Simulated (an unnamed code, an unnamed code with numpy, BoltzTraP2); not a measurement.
## BeS: Seebeck coefficient, 300 K against p-type doping, fitted and tested on a withheld row

The database entry behind the starting cell differs from later determinations by our own check (0.1 to 0.3 % short, probably kX units), so it need not match the best structure at ambient conditions.

System: BeS, 1 Be and 1 S in the cell, space group F-43m. Cell as run: a = 3.392, b = 3.392, c = 3.392 Å, angles 60.0, 60.0, 60.0°, 2 atoms. From the study “Carriers in BeS”.

Method: DFT LDA, scalar-relativistic, plane waves, PAW (unnamed code). Settings shared by all rows: cutoff 420 eV. Semilocal functionals usually give gaps that are too small, and light masses that are too light along with them. Without spin–orbit coupling the valence top is threefold; the coupling would split off one band and change the heavy-hole masses.

Boltzmann transport in rigid bands with a constant relaxation time, without phonon drag. Mean of the diagonal.

The table, with one value held back:

```csv
p-type doping (cm⁻³),"Seebeck coefficient, 300 K (μV/K)"
1.000e17,795.3
1.000e18,597.0
3.000e18,502.4
1.000e19,?
3.000e19,305.6
1.000e20,205.8
3.000e20,122.7
1.000e21,60.8
```

Q: What Seebeck coefficient, 300 K should the row at p-type doping = 1.000e19 cm⁻³ hold? Fit a suitable law to the other rows.

**Law.** For a non-degenerate semiconductor the Seebeck coefficient moves by (k/e) ln 10 = 198 μV/K for each decade of carriers, a straight line in log10 n. Only rows with |S| over 200 μV/K (a picked bound, near the onset of degeneracy) and past any maximum of |S| are used. In symbols, S = c0 + c1 log10 n, with Seebeck coefficient, 300 K in μV/K.

**Fit.** Least squares on 5 rows: the means are 18.5908 for log10 n and 481.22 for the value; the sums about the means are Sxx = 5.66383 and Sxy = -1114.21. So c1 = Sxy/Sxx = -196.723 and c0 = 481.22 − c1 × 18.5908 = 4138.46.

| p-type doping (cm⁻³) | log10 n | computed | fit | computed − fit |
| --- | --- | --- | --- | --- |
| 1.000e17 | 17 | 795.3 | 794.17 | 1.13 |
| 1.000e18 | 18 | 597.0 | 597.45 | -0.45 |
| 3.000e18 | 18.477 | 502.4 | 503.61 | -1.21 |
| 3.000e19 | 19.477 | 305.6 | 306.89 | -1.29 |
| 1.000e20 | 20 | 205.8 | 204.00 | 1.80 |

The slope is -197 μV/K a decade, 99 % of the non-degenerate 198.

**Prediction.** At p-type doping = 1.000e19 cm⁻³, log10 n = 19, so the law predicts 400.72 μV/K. The computed value is 399.1 μV/K, 1.62 below the prediction (0.4 % of it). The row lies between fitted rows, so this is an interpolation. The miss is 1.3 times the rms residual of the fit, 1.25.

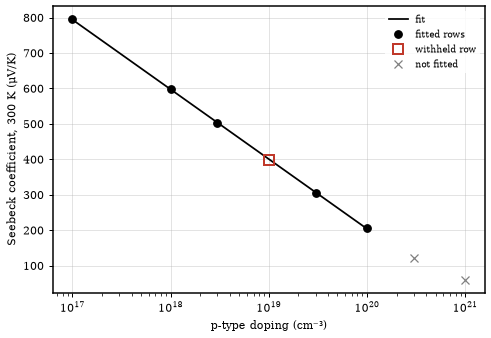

The rows, the fitted law and the withheld row.

Measured cost of this study's runs, whether or not they are used above (unnamed code, LDA, BeS, 2 atoms, cutoff 420 eV), all on 2 threads of Arm Neoverse V2, shared host:

| run | k-mesh | dense mesh | runs | wall time |
| --- | --- | --- | --- | --- |
| SCF | 6×6×6 | – | 1 | 0.32 s |
| cell relaxation | 8×8×8 | – | 2 | 1 to 2.2 s each |
| SCF, dense-mesh levels and bands, from a saved state | 8×8×8 | 24×24×24 | 1 | 4.1 s |
| SCF and states at listed k-points, from a saved state | 8×8×8 | – | 1 | 1.4 s |

[Launcher and loader lines and one remark on files are left out of these logs.]

[Logs are printed without paths, hosts, clocks, repeated set-up lines and the standing remarks that a program may print on its own settings, such as how far it seeks lower states.]

[Hosts, paths, dates, database ids (printed as entryN), source tags and the programs' standing remarks are cut or masked in the printed files.]
